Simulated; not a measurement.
Geometry relaxation, with input and output: Ni (part 1 of 2)

The run: geometry relaxation of Ni (P-1, 3 atoms in the cell). Method and program: DFT PBE, scalar-relativistic, plane waves, PAW, spin-polarised.

The structure derives from a Materials Project entry. It belongs to a series of runs on one base structure; here: film's bulk on the substrate's plane, third vector and atoms relaxed. Figures and captions count atoms from 1; the log counts them from 0 in places.

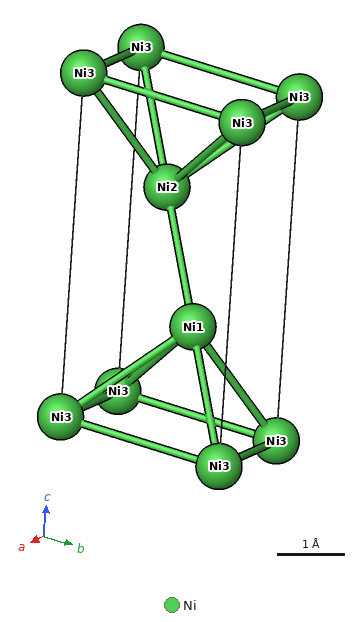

The structure as given in the input (ball-and-stick view of the reduced cell, seen slightly off an axis; atoms are numbered from 1 in the order of the input). An atom can appear more than once, as a periodic image. Near neighbours in the periodic cell (some may lie outside the picture): Ni has 12 Ni at 2.37 to 2.59 Å.

## The input
```yaml
crystal:
  lattice:
    - [6.1665861263, 0.0, 0.0]
    - [-1.5416465316, 6.2271000724, 0.0]
    - [1.3874818784, 1.8681300217, 0.8245434085]
  atoms:
    - { symbol: Ni, position: [0.3333333333, 0.6666666667, 0.0], spin: 0.75 }
    - { symbol: Ni, position: [0.6666666667, 0.3333333333, 0.0], spin: 0.75 }
    - { symbol: Ni, position: [0.0, 0.0, 0.0], spin: 0.75 }
basis:
  ecutwfc: 420
kpoints:
  mp_grid: { grid: [6, 6, 41] }
hamiltonian:
  xc: pbe
scf:
  occupations: { method: gaussian, width: 0.1 }
output:
  forces: true
  stress: true
  eigenvalues: true
  populations: true
magnetization:
  spin_polarized: true
relax:
  adjacent_minimum: "off"
  f_tol: 0.01
  max_steps: 50
  cell: { fix: [a, b, gamma], stress_tol: 0.1 }
```

Machine: 8 threads of Intel Xeon (Granite Rapids), 192 GiB of memory available, shared host.

Command:
```bash
dft run input.yaml --threads 8 --pin off --max-ram 28672MiB --backend cpu --events-out ev --progress --plain --runs-dir out
```

## What the program printed
```
basis.fft_grid_basis auto: the FFT boxes are laid along the combinations [[1, 1, -3], [-1, 0, 1], [0, 0, 1]] of the cell's own vectors, 2.592, 5.197 and 2.469 Å long. The dense box has 30×36×18 points. Along the cell's own vectors, as sized, it would have 45×45×18, 1.88 times as many. basis.fft_grid_basis: typed keeps the cell's own vectors: state it where this run's energies or levels are differenced outside the engine with another run's, or held beside a run that keeps those vectors.
Engine: dft, x86_64-unknown-linux-gnu
Pseudopotentials: kind: paw
Pseudopotential: Ni, paw, valence charge 18, recommended cutoff 420 eV (normal), Ni.paw
Functional definition: PBE
  parameter kappa = 0.804
  parameter beta = 0.06672455060314922
  exchange = pbe_x(kappa = kappa, mu = beta*pi^2/3)
  correlation = pbe_c(beta = beta)
Crystal: 3 atoms, lattice volume = 31.662 Å³
Basis set: ecut = 420 eV, 621 PW (Γ), FFT grids on a1+a2−3a3, −a1+a3, a3, exchange–correlation on 60×72×36 points (8 copies of the dense FFT grid, shifted against one another)
Bands: 34, of which v1, the nominal top of the filled ones, is band 27 counted from 1 (26 counted from 0)
Symmetry: 6 space group operations
Space group: P-1 (ITA 2), of the structure as read, at distance tolerance 3.2e-5 Å
Magnetic group: BNS 2.4 (UNI 4), of the structure as read, at distance tolerance 3.2e-5 Å
k-points: 740 of 1476
Non-local potential: Ni, projectors of the file, l = 0: 3, l = 1: 2, l = 2: 3, l = 3: 1
PAW form: soft (Blöchl's): semilocal exchange-correlation on the pseudo side does not see the compensation charge
PAW one-centre angular grid: Ni, 590 points (default); XC on 64 Gauss nodes
Initial density: superposition of atomic densities (chi_scale 0.1, normalization cell)
Starting moments: Σ|m| = 2.25 μB on 3 of 3 sites
Initial wavefunctions: pseudopotential atomic-orbital guess
Functional: x = pbe(κ = 0.804, μ = 0.2195149727645171), c = pbe(β = 0.06672455060314922)
iter 1 solved again at ethr=3.09e-3 eV; its pass at ethr=3.10e-3 eV (dr2=1.67e0 eV) is discarded
SCF iter   1: F=—  HF=-17516.498934 eV  |F-HF|=—  |Δ(HF+E_count)|=         —  Δρ=7.12e-2 (↑2.34e-2 ↓7.12e-2)  dr2=1.67e0  dr2_m=1.73e-1  M=2.300 μB ∫|m|=2.420 μB  β_m=0.30  ethr=3.09e-3  ⟨swp⟩=1.0  Hψ=222830  notcnv=0
Mixer restart at iter 1: flushing history
preconditioner: auto → Kerker (q_TF=auto, 2.982 Å⁻¹)  [metal: Δε(μ)=0.000 eV  Ē_g=8.972 eV  σ=0.100 eV  W_gap=0.00  n_scr=12 (ndim 8)  ℏωp=36.1 eV  f_vac=0.000  D(μ)=5.01/eV (n_scr^D=80)]
spin=Collinear: Kerker preconditioning applied to the charge; magnetization (m = ρ↑ − ρ↓) channel mixes plain (no charge-response kernel on spin).
SCF iter   2: F=—  HF=-17516.345161 eV  |F-HF|=—  |Δ(HF+E_count)|=   1.54e-1  Δρ=2.35e-2 (↑2.35e-2 ↓1.76e-2)  dr2=3.89e-2  dr2_m=7.97e-2  M=2.238 μB ∫|m|=2.394 μB  β_m=0.31  ethr=3.09e-3  ⟨swp⟩=2.2  Hψ=77456  notcnv=0
SCF iter   3: F=—  HF=-17517.323836 eV  |F-HF|=—  |Δ(HF+E_count)|=         —  Δρ=2.09e-2 (↑2.09e-2 ↓1.06e-2)  dr2=6.71e-2  dr2_m=2.90e-2  M=2.178 μB ∫|m|=2.361 μB  β_m=0.31  ethr=7.21e-5  ⟨swp⟩=2.0  Hψ=91609  notcnv=0  defer=2279
Mixer restart at iter 3: flushing history
SCF iter   4: F=—  HF=-17518.009182 eV  |F-HF|=—  |Δ(HF+E_count)|=   6.85e-1  Δρ=1.42e-2 (↑1.42e-2 ↓1.15e-2)  dr2=7.65e-2  dr2_m=5.86e-3  M=2.090 μB ∫|m|=2.293 μB  β_m=0.66  ethr=7.21e-5  ⟨swp⟩=2.5  Hψ=87286  notcnv=0  defer=2279
SCF iter   5: F=—  HF=-17518.844065 eV  |F-HF|=—  |Δ(HF+E_count)|=   8.35e-1  Δρ=1.44e-2 (↑5.11e-3 ↓1.44e-2)  dr2=6.89e-2  dr2_m=9.85e-3  M=1.945 μB ∫|m|=2.183 μB  β_m=0.71  ethr=7.21e-5  ⟨swp⟩=2.2  Hψ=94360  notcnv=0  defer=2280
SCF iter   6: F=—  HF=-17519.030025 eV  |F-HF|=—  |Δ(HF+E_count)|=   1.86e-1  Δρ=3.21e-3 (↑1.33e-3 ↓3.21e-3)  dr2=4.01e-3  dr2_m=5.32e-4  M=1.878 μB ∫|m|=2.127 μB  β_m=0.82  ethr=7.21e-5  ⟨swp⟩=2.0  Hψ=86025  notcnv=0  defer=2327
SCF iter   7: F=—  HF=-17519.045507 eV  |F-HF|=—  |Δ(HF+E_count)|=   1.55e-2  Δρ=1.84e-3 (↑1.84e-3 ↓1.71e-3)  dr2=1.51e-3  dr2_m=7.41e-6  M=1.861 μB ∫|m|=2.115 μB  β_m=0.76  ethr=7.43e-6  ⟨swp⟩=2.1  Hψ=93322  notcnv=0  defer=2330
SCF iter   8: F=—  HF=-17519.044975 eV  |F-HF|=—  |Δ(HF+E_count)|=   5.32e-4  Δρ=2.25e-3 (↑8.25e-4 ↓2.25e-3)  dr2=1.89e-3  dr2_m=1.87e-4  M=1.856 μB ∫|m|=2.110 μB  β_m=0.66  ethr=2.80e-6  ⟨swp⟩=2.0  Hψ=84557  notcnv=0  defer=2325
SCF iter   9: F=—  HF=-17519.045030 eV  |F-HF|=—  |Δ(HF+E_count)|=   5.54e-5  Δρ=1.18e-3 (↑4.10e-4 ↓1.18e-3)  dr2=5.04e-4  dr2_m=5.46e-5  M=1.854 μB ∫|m|=2.109 μB  β_m=0.83  ethr=2.80e-6  ⟨swp⟩=1.8  Hψ=59031  notcnv=0  defer=2325
SCF iter  10: F=—  HF=-17519.045030 eV  |F-HF|=—  |Δ(HF+E_count)|=   2.99e-7  Δρ=1.58e-4 (↑5.64e-5 ↓1.58e-4)  dr2=9.22e-6  dr2_m=1.08e-6  M=1.854 μB ∫|m|=2.109 μB  β_m=0.79  ethr=9.33e-7  ⟨swp⟩=2.0  Hψ=65836  notcnv=0  defer=2325
SCF iter  11: F=—  HF=-17519.045032 eV  |F-HF|=—  |Δ(HF+E_count)|=   2.00e-6  Δρ=2.73e-5 (↑1.05e-5 ↓2.73e-5)  dr2=1.28e-7  dr2_m=3.81e-8  M=1.854 μB ∫|m|=2.109 μB  β_m=0.89  ethr=1.71e-8  ⟨swp⟩=2.0  Hψ=71802  notcnv=0  defer=2325
SCF iter  12: F=—  HF=-17519.045032 eV  |F-HF|=—  |Δ(HF+E_count)|=   5.72e-8  Δρ=6.74e-6 (↑2.49e-6 ↓6.74e-6)  dr2=1.20e-8  dr2_m=2.21e-9  M=1.854 μB ∫|m|=2.109 μB  β_m=0.95  ethr=2.38e-10  ⟨swp⟩=2.5  Hψ=84879  notcnv=0  defer=2325
SCF iter  13: F=-17519.045032 eV  HF=-17519.045032 eV  |F-HF|=5.64e-10  |Δ(HF+E_count)|=   3.43e-9  Δρ=2.40e-6 (↑8.44e-7 ↓2.40e-6)  dr2=1.25e-9  dr2_m=2.41e-10  M=1.854 μB ∫|m|=2.109 μB  ethr=2.23e-11  ⟨swp⟩=6.8  Hψ=182685  notcnv=0
SCF 1 converged in 13 iterations: F = -17519.045032 eV  dr2 = 1.25e-9
  greatest PAW one-centre occupation: 1.001 electrons in one spin orbital (limit 2), on the Ni atom at site 2 (counted from 0), in its partial waves of l = 1
relax step   1: F+E_penalty+E_count = -17519.04503231 eV  Δ(F+E_penalty+E_count) = +0.000e0 eV  max|allowed force component| = 2.580e-27 eV/Å  Δτ_max = 0.0000 Å  P = +7.854 GPa  Ω = 31.662 Å³  fix = [a, b, gamma]  reactions: a +19.220, b +4.582 GPa; gamma -2.234 GPa/rad  (13 SCF iters, dr2 threshold 1.00e-7 eV, accepted)
Crystal: 3 atoms, lattice volume = 31.653 Å³
Basis set: ecut = 420 eV, 619 PW (Γ), FFT grids on a1+a2−3a3, −a1+a3, a3, exchange–correlation on 60×72×36 points (8 copies of the dense FFT grid, shifted against one another)
Initial density: handed on by an earlier stage of this run
Starting moments: Σ|m| = 2.25 μB on 3 of 3 sites; this step starts from the density that it was given
Initial wavefunctions: those handed on with the density
iter 1 solved again at ethr=6.80e-9 eV; its pass at ethr=3.10e-3 eV (dr2=3.67e-6 eV) is discarded
SCF iter   1: F=—  HF=-17519.045288 eV  |F-HF|=—  |Δ(HF+E_count)|=         —  Δρ=1.34e-4 (↑6.81e-5 ↓1.34e-4)  dr2=4.29e-6  dr2_m=6.17e-7  M=1.854 μB ∫|m|=2.109 μB  β_m=0.65  ethr=6.80e-9  ⟨swp⟩=3.0  Hψ=249163  notcnv=0
preconditioner: auto → none  [metal: Δε(μ)=0.001 eV  Ē_g=9.660 eV  σ=0.100 eV  W_gap=0.00  n_scr=2 (ndim 8)  ℏωp=36.1 eV  f_vac=0.000  D(μ)=4.99/eV (n_scr^D=80)]
SCF iter   2: F=—  HF=-17519.045288 eV  |F-HF|=—  |Δ(HF+E_count)|=   4.72e-7  Δρ=9.11e-5 (↑7.16e-5 ↓9.11e-5)  dr2=3.86e-6  dr2_m=1.17e-7  M=1.854 μB ∫|m|=2.109 μB  β_m=0.42  ethr=6.80e-9  ⟨swp⟩=2.0  Hψ=81608  notcnv=0
SCF iter   3: F=—  HF=-17519.045287 eV  |F-HF|=—  |Δ(HF+E_count)|=   9.54e-7  Δρ=4.69e-5 (↑2.87e-5 ↓4.69e-5)  dr2=5.88e-7  dr2_m=8.76e-8  M=1.854 μB ∫|m|=2.109 μB  β_m=0.42  ethr=6.80e-9  ⟨swp⟩=2.6  Hψ=85010  notcnv=0
SCF iter   4: F=—  HF=-17519.045286 eV  |F-HF|=—  |Δ(HF+E_count)|=   1.00e-7  Δρ=1.94e-5 (↑9.41e-6 ↓1.94e-5)  dr2=4.25e-8  dr2_m=2.71e-8  M=1.854 μB ∫|m|=2.109 μB  β_m=0.71  ethr=1.09e-9  ⟨swp⟩=2.1  Hψ=67592  notcnv=0
SCF iter   5: F=-17519.045287 eV  HF=-17519.045287 eV  |F-HF|=2.89e-8  |Δ(HF+E_count)|=   1.21e-7  Δρ=1.18e-5 (↑3.51e-6 ↓1.18e-5)  dr2=3.78e-8  dr2_m=6.04e-9  M=1.854 μB ∫|m|=2.108 μB  ethr=7.87e-11  ⟨swp⟩=2.3  Hψ=155771  notcnv=0
SCF 2 converged in 5 iterations: F = -17519.045287 eV  dr2 = 3.78e-8
relax step   2: F+E_penalty+E_count = -17519.04528658 eV  Δ(F+E_penalty+E_count) = -2.543e-4 eV  max|allowed force component| = 2.177e-27 eV/Å  Δτ_max = 0.0000 Å  P = +7.916 GPa  Ω = 31.653 Å³  energy of the carried Pulay correction = +3.148e-6 eV  fix = [a, b, gamma]  reactions: a +19.222, b +4.655 GPa; gamma -2.247 GPa/rad  (5 SCF iters, dr2 threshold 3.00e-7 eV, accepted)
Crystal: 3 atoms, lattice volume = 31.644 Å³
Basis set: ecut = 420 eV, 617 PW (Γ), FFT grids on a1+a2−3a3, −a1+a3, a3, exchange–correlation on 60×72×36 points (8 copies of the dense FFT grid, shifted against one another)
iter 1 solved again at ethr=9.89e-9 eV; its pass at ethr=3.10e-3 eV (dr2=5.34e-6 eV) is discarded
SCF iter   1: F=—  HF=-17519.045416 eV  |F-HF|=—  |Δ(HF+E_count)|=         —  Δρ=1.81e-4 (↑8.66e-5 ↓1.81e-4)  dr2=6.57e-6  dr2_m=1.28e-6  M=1.854 μB ∫|m|=2.108 μB  β_m=0.65  ethr=9.89e-9  ⟨swp⟩=3.0  Hψ=250866  notcnv=0
preconditioner: auto → none  [metal: Δε(μ)=0.000 eV  Ē_g=9.661 eV  σ=0.100 eV  W_gap=0.00  n_scr=2 (ndim 8)  ℏωp=36.2 eV  f_vac=0.000  D(μ)=4.98/eV (n_scr^D=80)]
SCF iter   2: F=—  HF=-17519.045415 eV  |F-HF|=—  |Δ(HF+E_count)|=   1.17e-6  Δρ=1.07e-4 (↑7.27e-5 ↓1.07e-4)  dr2=4.34e-6  dr2_m=2.56e-7  M=1.854 μB ∫|m|=2.108 μB  β_m=0.47  ethr=9.89e-9  ⟨swp⟩=2.1  Hψ=78518  notcnv=0
SCF iter   3: F=—  HF=-17519.045414 eV  |F-HF|=—  |Δ(HF+E_count)|=   4.24e-7  Δρ=6.38e-5 (↑5.19e-5 ↓6.38e-5)  dr2=1.64e-6  dr2_m=1.31e-7  M=1.854 μB ∫|m|=2.108 μB  β_m=0.42  ethr=8.04e-9  ⟨swp⟩=2.0  Hψ=80862  notcnv=0
SCF iter   4: F=—  HF=-17519.045414 eV  |F-HF|=—  |Δ(HF+E_count)|=   4.58e-7  Δρ=1.94e-5 (↑6.27e-6 ↓1.94e-5)  dr2=5.12e-8  dr2_m=3.61e-8  M=1.853 μB ∫|m|=2.108 μB  β_m=0.71  ethr=3.04e-9  ⟨swp⟩=2.0  Hψ=70163  notcnv=0
SCF iter   5: F=-17519.045414 eV  HF=-17519.045414 eV  |F-HF|=1.66e-8  |Δ(HF+E_count)|=   1.76e-7  Δρ=1.20e-5 (↑2.80e-6 ↓1.20e-5)  dr2=2.20e-8  dr2_m=6.73e-9  M=1.853 μB ∫|m|=2.108 μB  ethr=9.48e-11  ⟨swp⟩=2.1  Hψ=175029  notcnv=0
SCF 3 converged in 5 iterations: F = -17519.045414 eV  dr2 = 2.20e-8
relax step   3: F+E_penalty+E_count = -17519.04541414 eV  Δ(F+E_penalty+E_count) = -1.276e-4 eV  max|allowed force component| = 9.497e-27 eV/Å  Δτ_max = 0.0000 Å  P = +7.984 GPa  Ω = 31.644 Å³  energy of the carried Pulay correction = +6.340e-6 eV  fix = [a, b, gamma]  reactions: a +19.206, b +4.737 GPa; gamma -2.269 GPa/rad  (5 SCF iters, dr2 threshold 3.00e-7 eV, accepted)
Initial wavefunctions: pseudopotential atomic-orbital guess (no wavefunctions were taken with the density)
iter 1 solved again at ethr=1.60e-9 eV; its pass at ethr=3.10e-3 eV (dr2=8.65e-7 eV) is discarded
```

Run time: the PBE cell relaxation behind this (3 atoms in its input) took 37 s of wall time on 8 threads of Intel Xeon 6975P-C (Granite Rapids). The machine was shared, and the program was a development build.
